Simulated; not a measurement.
Run report: W$_{2}$Si$_{5}$, geometry relaxation

- system: W$_{2}$Si$_{5}$ (slab, 7 atoms in the cell)
- method: DFT PBE, scalar-relativistic, plane waves, PAW, PAW set soft_1, no spin polarisation

The structure derives from an entry of the Crystallography Open Database. The input holds or restrains some coordinates. Forces given for the steps count only the free coordinates.

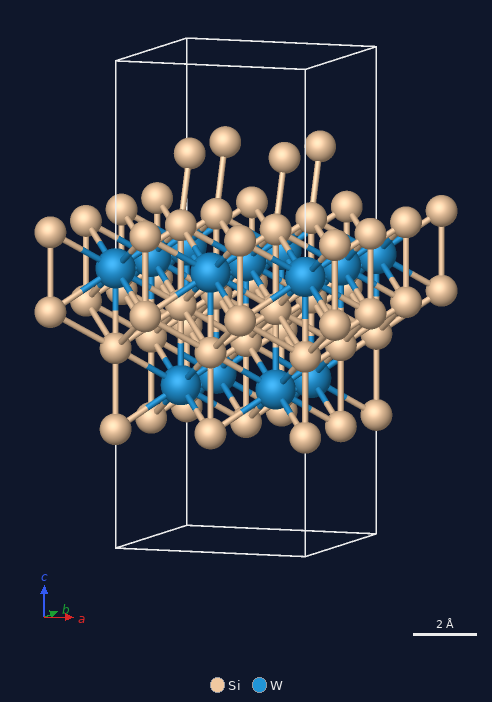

**Figure 1.** The input geometry (ball-and-stick view of the 2 × 2 repeat of the cell, with the vacuum cut short, seen slightly off an axis; bonded neighbours outside the cell are drawn too). An atom can appear more than once, as a periodic image.

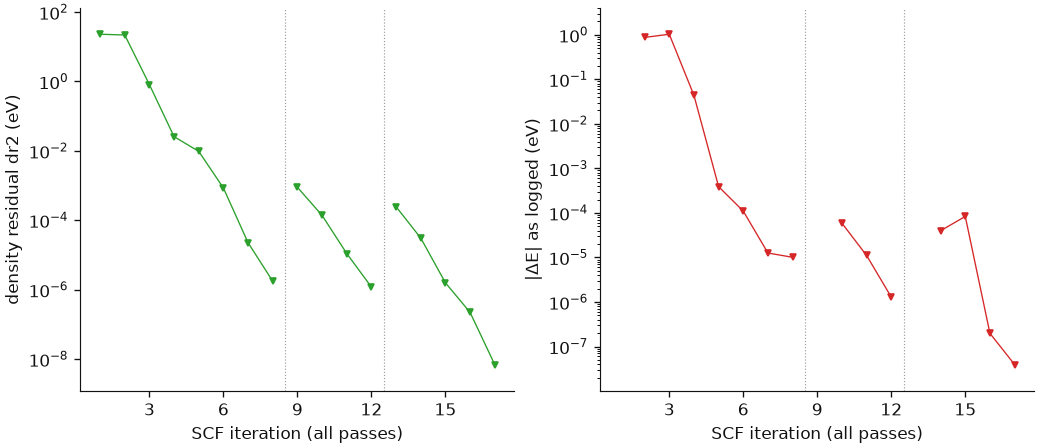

**Figure 2.** Convergence of the self-consistent field: density residual dr2 and size of the energy change against the SCF iteration. The dotted lines part the SCF passes of the relaxation: geometry steps, rejected trials and re-solves on a re-selected basis. The passes take 8, 4 and 5 iterations.

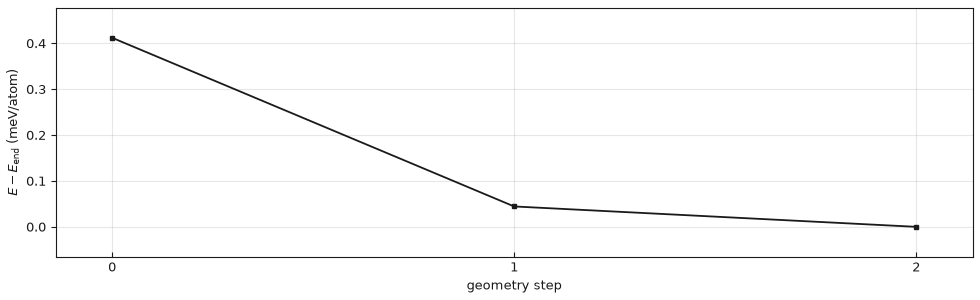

**Figure 3.** Progress of the restrained relaxation, step by step (the first geometry is step 0 here and step 1 in the log).

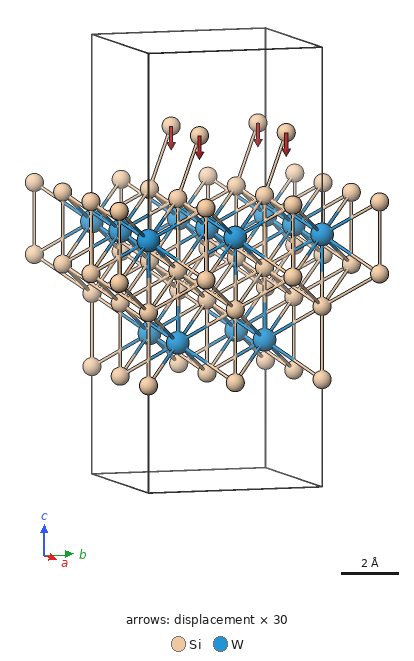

**Figure 4.** The starting structure with the displacements as red arrows, magnified 30 times (ball-and-stick view of the 2 × 2 repeat of the cell, with the vacuum cut short, with bonded neighbours outside it, seen slightly off an axis). Si7 moves most: 0.029 Å. W stays in place. The lattice vectors keep their values. Distances before and after: Si6–Si7 2.353 → 2.326 Å. Over 2 geometry steps the energy falls by 0.4 meV per atom. Largest force component: 0.19 eV/Å at the start, 0.0014 eV/Å at the end. (Atoms are counted from 1 in the order of the input.)

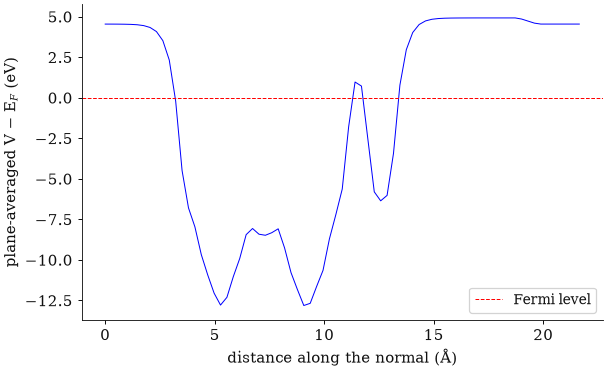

**Figure 5.** Plane average of the electrostatic potential energy of an electron across the cell, from the Fermi level. The vacuum level lies 4.93 eV above the Fermi level on the upper side and 4.55 eV on the lower.

The input and output of the run follow.

The input:
```yaml
crystal:
  lattice:
    - [3.2292919635, 0.0, 0.0]
    - [0.0, 3.2292919635, 0.0]
    - [0.0, 0.0, 21.9372962601]
  atoms:
    - { symbol: Si, position: [0.0, 0.0, 0.1823378758] }
    - { symbol: W, position: [0.5, 0.5, 0.2416639886] }
    - { symbol: Si, position: [0.0, 0.0, 0.3009901014] }
    - { symbol: Si, position: [0.5, 0.5, 0.3590107496] }
    - { symbol: W, position: [0.0, 0.0, 0.4178382285] }
    - { symbol: Si, position: [0.5, 0.5, 0.4757786072] }
    - { symbol: Si, position: [0.5, 0.75, 0.5765466806] }
basis:
  ecutwfc: 420
kpoints:
  mp_grid: { grid: [8, 8, 1] }
hamiltonian:
  xc: pbe
  pseudopotentials: { kind: paw, paw: { folder: soft_1 } }
scf:
  occupations: { method: gaussian, width: 0.1 }
output:
  forces: true
  eigenvalues: true
relax:
  adjacent_minimum: "off"
  f_tol: 0.025
  max_steps: 16
  constraints: [{ sites: [0, 1, 2, 3, 4, 5] }, { sites: [6], fix: xy }]
efield:
  axis: 3
  dipole_correction: true
  ramp_width: 0.04
```

Command:
```bash
dft run input.yaml --threads 1 --pin off --max-ram 3072MiB --backend cpu --events-out ev --progress --plain --runs-dir out
```

Log:
```
Engine: dft, aarch64-unknown-linux-gnu
Pseudopotentials: kind: paw
Pseudopotential: Si, paw, valence charge 4, recommended cutoff 420 eV (normal), [file]
Pseudopotential: W, paw, valence charge 14, recommended cutoff 420 eV (normal), [file]
Functional definition: PBE
  parameter kappa = 0.804
  parameter beta = 0.06672455060314922
  exchange = pbe_x(kappa = kappa, mu = beta*pi^2/3)
  correlation = pbe_c(beta = beta)
Crystal: 7 atoms, lattice volume = 228.769 Å³
Basis set: ecut = 420 eV, 4497 PW (Γ), exchange–correlation on 48×48×300 points (8 copies of the dense FFT grid, shifted against one another)
Bands: 31, of which v1, the nominal top of the filled ones, is band 24 counted from 1 (23 counted from 0)
Symmetry: 2 space group operations
Space group: Pm (ITA 6), of the structure as read, at distance tolerance 6.1e-5 Å
k-points: 25 of 64 (time reversal used)
Non-local potential: Si, projectors of the file, l = 0: 2, l = 1: 2, l = 2: 1
Non-local potential: W, projectors of the file, l = 0: 3, l = 1: 2, l = 2: 2, l = 3: 1
PAW form: soft (Blöchl's): semilocal exchange-correlation on the pseudo side does not see the compensation charge
PAW one-centre angular grid: Si, 110 points (default); XC on 64 Gauss nodes
PAW one-centre angular grid: W, 590 points (default); XC on 64 Gauss nodes
Initial density: superposition of atomic densities (neutral atoms: chi_scale 0, normalization atom)
Initial wavefunctions: pseudopotential atomic-orbital guess
Functional: x = pbe(κ = 0.804, μ = 0.2195149727645171), c = pbe(β = 0.06672455060314922)
SCF iter   1: F=—  HF=-23950.988639 eV  |F-HF|=—  |Δ(HF+E_count)|=         —  Δρ=3.12e-2  dr2=2.29e1  ethr=3.10e-3  p=0.000 e·Å  D=8.57e-8 V/Å  ΔV_dip=-0.00 eV  dr2_dipole=1.76e0  V_vac-E_F(+/−)=6.81/6.81 eV  ⟨swp⟩=12.1  Hψ=5278  notcnv=0
efield: sawtooth ramp at fractional position 0.8594 (placed from the atoms, in the widest stretch of the axis that holds none; the zero of the levels goes with the place), width 0.0400; the density the first Hamiltonian is built on has a dipole p = 0.000 e·Å; the dipole correction subtracts the counter field D = 8.57e-8 V/Å, which shifts the + side's vacuum level by -0.00 eV against the − side's; the planar-averaged density in the ramp window peaks in size at 2.1e-7 e/Å³
preconditioner: auto → LDOS  [metal: Δε(μ)=0.053 eV  Ē_g=6.889 eV  σ=0.100 eV  W_gap=0.29  n_scr=34 (ndim 8)  ℏωp=13.9 eV  f_vac=0.432  D(μ)=2.10/eV (n_scr^D=8)  β→1.0]
SCF iter   2: F=—  HF=-23950.114268 eV  |F-HF|=—  |Δ(HF+E_count)|=   8.74e-1  Δρ=2.15e-2  dr2=2.18e1  ethr=3.10e-3  p=0.031 e·Å  D=2.42e-2 V/Å  ΔV_dip=-0.53 eV  dr2_dipole=5.56e0  V_vac-E_F(+/−)=3.78/4.31 eV  ⟨swp⟩=4.7  Hψ=1950  notcnv=0  defer=42
SCF iter   3: F=—  HF=-23949.079945 eV  |F-HF|=—  |Δ(HF+E_count)|=    1.03e0  Δρ=5.77e-3  dr2=8.12e-1  ethr=3.10e-3  p=-0.034 e·Å  D=-2.72e-2 V/Å  ΔV_dip=0.60 eV  dr2_dipole=3.06e-1  V_vac-E_F(+/−)=5.24/4.65 eV  ⟨swp⟩=4.5  Hψ=1950  notcnv=0  defer=34
SCF iter   4: F=—  HF=-23949.036183 eV  |F-HF|=—  |Δ(HF+E_count)|=   4.38e-2  Δρ=1.52e-3  dr2=2.56e-2  ethr=1.69e-3  p=-0.018 e·Å  D=-1.41e-2 V/Å  ΔV_dip=0.31 eV  dr2_dipole=1.02e-5  V_vac-E_F(+/−)=5.02/4.71 eV  ⟨swp⟩=1.8  Hψ=969  notcnv=0  defer=35
SCF iter   5: F=—  HF=-23949.035793 eV  |F-HF|=—  |Δ(HF+E_count)|=   3.90e-4  Δρ=5.07e-4  dr2=9.67e-3  ethr=5.34e-5  p=-0.020 e·Å  D=-1.62e-2 V/Å  ΔV_dip=0.36 eV  dr2_dipole=5.85e-3  V_vac-E_F(+/−)=4.93/4.58 eV  ⟨swp⟩=2.0  Hψ=1128  notcnv=0  defer=40
SCF iter   6: F=—  HF=-23949.035903 eV  |F-HF|=—  |Δ(HF+E_count)|=   1.10e-4  Δρ=2.04e-4  dr2=8.50e-4  ethr=2.02e-5  p=-0.022 e·Å  D=-1.71e-2 V/Å  ΔV_dip=0.38 eV  dr2_dipole=3.13e-4  V_vac-E_F(+/−)=4.93/4.55 eV  ⟨swp⟩=1.3  Hψ=762  notcnv=0  defer=40
SCF iter   7: F=—  HF=-23949.035916 eV  |F-HF|=—  |Δ(HF+E_count)|=   1.26e-5  Δρ=6.28e-5  dr2=2.25e-5  ethr=1.77e-6  p=-0.022 e·Å  D=-1.73e-2 V/Å  ΔV_dip=0.38 eV  dr2_dipole=6.52e-6  V_vac-E_F(+/−)=4.92/4.54 eV  ⟨swp⟩=2.2  Hψ=1016  notcnv=0  defer=40
SCF iter   8: F=-23949.035925 eV  HF=-23949.035926 eV  |F-HF|=4.09e-7  |Δ(HF+E_count)|=   1.01e-5  Δρ=2.12e-5  dr2=1.75e-6  ethr=3.26e-8  p=-0.022 e·Å  D=-1.72e-2 V/Å  ΔV_dip=0.38 eV  dr2_dipole=2.56e-8  V_vac-E_F(+/−)=4.92/4.54 eV  ⟨swp⟩=17.0  Hψ=4826  notcnv=0
SCF 1 converged in 8 iterations: F = -23949.035925 eV  dr2 = 1.75e-6
  greatest PAW one-centre occupation: 0.999 electrons in one spin orbital (limit 2), on the W atom at site 4 (counted from 0), in its partial waves of l = 0
relax step   1: F+E_penalty+E_count = -23949.03592549 eV  Δ(F+E_penalty+E_count) = +0.000e0 eV  max|allowed force component| = 1.945e-1 eV/Å  Δτ_max = 0.0000 Å  (8 SCF iters, dr2 threshold 1.56e-5 eV, accepted)
Initial density: handed on by an earlier stage of this run
Initial wavefunctions: those handed on with the density
iter 1 solved again at ethr=1.76e-6 eV; its pass at ethr=3.10e-3 eV (dr2=8.43e-4 eV) is discarded
SCF iter   1: F=—  HF=-23949.038571 eV  |F-HF|=—  |Δ(HF+E_count)|=         —  Δρ=4.11e-4  dr2=8.91e-4  ethr=1.76e-6  p=-0.022 e·Å  D=-1.72e-2 V/Å  ΔV_dip=0.38 eV  dr2_dipole=1.68e-4  V_vac-E_F(+/−)=4.93/4.55 eV  ⟨swp⟩=2.6  Hψ=2526  notcnv=0  defer=18
efield: sawtooth ramp at fractional position 0.8594 (handed on by an earlier solve), width 0.0400; the density the first Hamiltonian is built on has a dipole p = -0.022 e·Å; the dipole correction subtracts the counter field D = -1.72e-2 V/Å, which shifts the + side's vacuum level by +0.38 eV against the − side's; the planar-averaged density in the ramp window peaks in size at 1.2e-6 e/Å³
preconditioner: auto → LDOS  [metal: Δε(μ)=0.006 eV  Ē_g=6.582 eV  σ=0.100 eV  W_gap=0.03  n_scr=34 (ndim 8)  ℏωp=13.9 eV  f_vac=0.442  D(μ)=4.47/eV (n_scr^D=12)  β→1.0]
SCF iter   2: F=—  HF=-23949.038512 eV  |F-HF|=—  |Δ(HF+E_count)|=   5.89e-5  Δρ=1.33e-4  dr2=1.38e-4  ethr=1.76e-6  p=-0.022 e·Å  D=-1.72e-2 V/Å  ΔV_dip=0.38 eV  dr2_dipole=2.68e-5  V_vac-E_F(+/−)=4.93/4.55 eV  ⟨swp⟩=2.0  Hψ=1076  notcnv=0  defer=18
SCF iter   3: F=—  HF=-23949.038501 eV  |F-HF|=—  |Δ(HF+E_count)|=   1.11e-5  Δρ=4.32e-5  dr2=1.10e-5  ethr=2.88e-7  p=-0.022 e·Å  D=-1.73e-2 V/Å  ΔV_dip=0.38 eV  dr2_dipole=5.31e-7  V_vac-E_F(+/−)=4.93/4.55 eV  ⟨swp⟩=2.0  Hψ=1102  notcnv=0  defer=18
SCF iter   4: F=-23949.038499 eV  HF=-23949.038500 eV  |F-HF|=5.47e-7  |Δ(HF+E_count)|=   1.29e-6  Δρ=1.40e-5  dr2=1.19e-6  ethr=4.93e-9  p=-0.022 e·Å  D=-1.72e-2 V/Å  ΔV_dip=0.38 eV  dr2_dipole=2.47e-8  V_vac-E_F(+/−)=4.93/4.55 eV  ⟨swp⟩=13.0  Hψ=4542  notcnv=0
SCF 2 converged in 4 iterations: F = -23949.038499 eV  dr2 = 1.19e-6
relax step   2: F+E_penalty+E_count = -23949.03849936 eV  Δ(F+E_penalty+E_count) = -2.574e-3 eV  max|allowed force component| = 6.530e-2 eV/Å  Δτ_max = 0.0197 Å  (4 SCF iters, dr2 threshold 2.36e-6 eV, accepted)
SCF iter   1: F=—  HF=-23949.038766 eV  |F-HF|=—  |Δ(HF+E_count)|=         —  Δρ=2.11e-4  dr2=2.45e-4  ethr=4.44e-6  p=-0.022 e·Å  D=-1.72e-2 V/Å  ΔV_dip=0.38 eV  dr2_dipole=5.07e-5  V_vac-E_F(+/−)=4.93/4.55 eV  ⟨swp⟩=2.3  Hψ=1576  notcnv=0  defer=7
efield: sawtooth ramp at fractional position 0.8594 (handed on by an earlier solve), width 0.0400; the density the first Hamiltonian is built on has a dipole p = -0.022 e·Å; the dipole correction subtracts the counter field D = -1.72e-2 V/Å, which shifts the + side's vacuum level by +0.38 eV against the − side's; the planar-averaged density in the ramp window peaks in size at 1.2e-6 e/Å³
preconditioner: auto → LDOS  [metal: Δε(μ)=0.009 eV  Ē_g=6.581 eV  σ=0.100 eV  W_gap=0.05  n_scr=34 (ndim 8)  ℏωp=13.9 eV  f_vac=0.442  D(μ)=4.46/eV (n_scr^D=12)  β→1.0]
SCF iter   2: F=—  HF=-23949.038726 eV  |F-HF|=—  |Δ(HF+E_count)|=   3.99e-5  Δρ=6.29e-5  dr2=3.07e-5  ethr=5.10e-7  p=-0.022 e·Å  D=-1.73e-2 V/Å  ΔV_dip=0.38 eV  dr2_dipole=7.94e-6  V_vac-E_F(+/−)=4.93/4.55 eV  ⟨swp⟩=2.2  Hψ=1328  notcnv=0  defer=7
SCF iter   3: F=—  HF=-23949.038810 eV  |F-HF|=—  |Δ(HF+E_count)|=   8.36e-5  Δρ=1.68e-5  dr2=1.58e-6  ethr=6.40e-8  p=-0.022 e·Å  D=-1.73e-2 V/Å  ΔV_dip=0.38 eV  dr2_dipole=2.42e-8  V_vac-E_F(+/−)=4.93/4.55 eV  ⟨swp⟩=2.0  Hψ=1085  notcnv=0  defer=7
SCF iter   4: F=—  HF=-23949.038810 eV  |F-HF|=—  |Δ(HF+E_count)|=   1.98e-7  Δρ=6.60e-6  dr2=2.21e-7  ethr=3.30e-9  p=-0.022 e·Å  D=-1.72e-2 V/Å  ΔV_dip=0.38 eV  dr2_dipole=8.35e-9  V_vac-E_F(+/−)=4.93/4.55 eV  ⟨swp⟩=3.4  Hψ=1475  notcnv=0  defer=7
SCF iter   5: F=-23949.038810 eV  HF=-23949.038810 eV  |F-HF|=3.81e-9  |Δ(HF+E_count)|=   3.94e-8  Δρ=1.33e-6  dr2=6.93e-9  ethr=2.08e-10  p=-0.022 e·Å  D=-1.72e-2 V/Å  ΔV_dip=0.38 eV  dr2_dipole=7.35e-10  V_vac-E_F(+/−)=4.93/4.55 eV  ⟨swp⟩=11.1  Hψ=3754  notcnv=0
SCF 3 converged in 5 iterations: F = -23949.038810 eV  dr2 = 6.93e-9
relax step   3: F+E_penalty+E_count = -23949.03881007 eV  Δ(F+E_penalty+E_count) = -3.107e-4 eV  max|allowed force component| = 1.403e-3 eV/Å  Δτ_max = 0.0096 Å  (5 SCF iters, accepted)
SCF converged after 5 iterations
Free energy (F): -23949.038810 eV
Harris-Foulkes:  -23949.038810 eV  (|F-HF|=3.81e-9)
Internal energy: -23949.016562 eV  (E = F + TS)
E sigma→0 (E₀):  -23949.027686 eV
Entropy (-TS):   -0.022248 eV (-3.178 meV/atom)
Fermi energy:    3.773062 eV
Dipole field:    D = -0.017267 V/Å  (p = -0.021830 e·Å, saw-weighted, corrected)
Work function:   Φ+ = 4.9270 eV   Φ− = 4.5482 eV
Levels:          The Fermi level and band energies are counted from a zero that moves with the ramp; work functions are not
--- Per-component energies (eV) ---
  E_band       = -712.095652
  E_kinetic    = 1051.267578
  E_local      = -28613.218332  (includes V_loc(G=0)·N_el)
  E_nonlocal   = 60.566591
  E_hartree    = 13911.686158
  E_xc         = -819.005057
  E_vxc        = -703.233584  (∫ρ·V_xc dr)
  E_paw        = -19711.427474  (= ΣΔE_a)
  E_vpaw       = -330.319056  (= ΣTr[D̂ρ^β])
  E_aug_tail   = 0.000474  (compensation charges beyond the density's cutoff)
  E_efield     = 0.000188  (sawtooth field / dipole correction)
  E_vefield    = -0.532547  (∫n·V_field dr)
  E_ewald      = 10171.113311
  E_smearing   = -0.022248  (= −TS)
  E_closure    = 0.000000  (closes the sum)
  Σ components = -23949.038810   (vs F -23949.038810, Δ=0.00e0)
--- Forces (eV/Å), atoms counted from 1 ---
  atom   1  Si     0.00000000    -0.01038833     0.35353953
  atom   2  W      0.00000000     0.03368999    -0.11749958
  atom   3  Si     0.00000000     0.02361509    -0.33754260
  atom   4  Si     0.00000000    -0.06259490    -0.15652212
  atom   5  W      0.00000000     0.17185314    -0.19087727
  atom   6  Si     0.00000000    -0.29829924     0.44750045
  atom   7  Si     0.00000000     0.14211818     0.00140296
  max |Σ_I F_I| component: 6.07e-6 eV/Å
--- Band table (eV; the first three rows and the last of 25) ---
  k-point 0: bands = ["-69.8808", "-69.8489", "-34.1476", "-34.1160", "-34.1034", "-34.1009", "-34.0837", "-34.0705", "-9.4367", "-7.5771", "-6.1328", "-4.6056", "-2.1488", "-0.9805", "0.3979", "0.6959", "1.5869", "1.5899", "1.8609", "3.0258", "3.2025", "3.2905", "4.6417", "4.6738", "4.7116", "4.7582", "4.7923", "6.3306", "6.3983", "7.0319", "7.5081"]
  k-point 1: bands = ["-69.8798", "-69.8479", "-34.1445", "-34.1335", "-34.1292", "-34.0981", "-34.0975", "-34.0676", "-9.1955", "-7.3217", "-5.9558", "-4.4197", "-2.1205", "-0.8308", "-0.0728", "0.6534", "1.1640", "1.7033", "1.7076", "2.6987", "3.2329", "3.3207", "3.5430", "3.7645", "4.4674", "4.8215", "5.6799", "5.9319", "6.1931", "7.2361", "7.6084"]
  k-point 2: bands = ["-69.8773", "-69.8454", "-34.2060", "-34.1967", "-34.1356", "-34.0953", "-34.0912", "-34.0606", "-8.4958", "-6.6052", "-5.4478", "-3.9328", "-2.5262", "-1.2345", "-0.4052", "0.0176", "0.8028", "1.6661", "1.8235", "2.0473", "2.4246", "2.6859", "2.8231", "3.6581", "4.3259", "4.6754", "5.1755", "5.6210", "6.9897", "7.3996", "7.8337"]
  k-point 24: bands = ["-69.8670", "-69.8350", "-34.2780", "-34.2755", "-34.2679", "-34.2463", "-34.1030", "-34.0639", "-5.4258", "-5.2222", "-2.6503", "-2.6325", "-2.4177", "-1.5718", "-1.1618", "-0.1389", "-0.1039", "0.2138", "0.2362", "1.6277", "1.7229", "1.8585", "1.9871", "2.9521", "3.5079", "4.6967", "4.8987", "6.4498", "6.9225", "6.9284", "7.0729"]
--- Relaxed structure (3 steps of the walk, 3 accepted, 0 SCFs on fresh bases) ---
  F+E_penalty+E_count = -23949.03881007 eV   max|allowed force component| = 1.403e-3 eV/Å
  atoms:
    - { symbol: Si, position: [0.0, 0.0, 0.1823378758] }
    - { symbol: W, position: [0.5, 0.5, 0.2416639886] }
    - { symbol: Si, position: [0.0, 0.0, 0.3009901014] }
    - { symbol: Si, position: [0.5, 0.5, 0.3590107496] }
    - { symbol: W, position: [0.0, 0.0, 0.4178382285] }
    - { symbol: Si, position: [0.5, 0.5, 0.4757786072] }
    - { symbol: Si, position: [0.5, 0.75, 0.57521065005542] }
```

Trajectory as extended XYZ (Å, eV, eV/Å), 3 frames, from step=1 to step=3:
```
7
Lattice="3.2293 0.0000 0.0000 0.0000 3.2293 0.0000 0.0000 0.0000 21.9373" Properties=species:S:1:pos:R:3:forces:R:3 step=1 energy=-23949.03593
Si    0.0000    0.0000    4.0000    0.0000  -0.0102   0.3559
W     1.6146    1.6146    5.3015    0.0000   0.0326  -0.1149
Si    0.0000    0.0000    6.6029    0.0000   0.0236  -0.3376
Si    1.6146    1.6146    7.8757    0.0000  -0.0618  -0.1552
W     0.0000    0.0000    9.1662    0.0000   0.1728  -0.2079
Si    1.6146    1.6146   10.4373    0.0000  -0.2163   0.6542
Si    1.6146    2.4220   12.6479    0.0000   0.0594  -0.1945
7
Lattice="3.2293 0.0000 0.0000 0.0000 3.2293 0.0000 0.0000 0.0000 21.9373" Properties=species:S:1:pos:R:3:forces:R:3 step=2 energy=-23949.03850
Si    0.0000    0.0000    4.0000    0.0000  -0.0103   0.3546
W     1.6146    1.6146    5.3015    0.0000   0.0333  -0.1171
Si    0.0000    0.0000    6.6029    0.0000   0.0237  -0.3381
Si    1.6146    1.6146    7.8757    0.0000  -0.0626  -0.1558
W     0.0000    0.0000    9.1662    0.0000   0.1727  -0.1955
Si    1.6146    1.6146   10.4373    0.0000  -0.2706   0.5173
Si    1.6146    2.4220   12.6282    0.0000   0.1138  -0.0653
7
Lattice="3.2293 0.0000 0.0000 0.0000 3.2293 0.0000 0.0000 0.0000 21.9373" Properties=species:S:1:pos:R:3:forces:R:3 step=3 energy=-23949.03881
Si    0.0000    0.0000    4.0000    0.0000  -0.0104   0.3535
W     1.6146    1.6146    5.3015    0.0000   0.0337  -0.1175
Si    0.0000    0.0000    6.6029    0.0000   0.0236  -0.3375
Si    1.6146    1.6146    7.8757    0.0000  -0.0626  -0.1565
W     0.0000    0.0000    9.1662    0.0000   0.1719  -0.1909
Si    1.6146    1.6146   10.4373    0.0000  -0.2983   0.4475
Si    1.6146    2.4220   12.6186    0.0000   0.1421   0.0014
```

Results in brief:

```tsv
quantity	value
outcome	converged under the restraints of the input
electrons treated	48
free energy	−23949.0388 eV
work function, top face	4.93 eV
work function, bottom face	4.55 eV
Fermi energy	3.773 eV
gap on the k-point mesh	none (metallic)
final volume	228.77 Å³
work function (upper face)	4.93 eV
largest force (length of the vector) at the end, held atoms and coordinates included	0.538 eV/Å
hardware	1 thread of Arm Neoverse V2, 24 GiB of memory available, shared host
wall time	41 s
peak memory	0.46 GiB
```

Notes:

Spin–orbit coupling is left out, which matters for W.
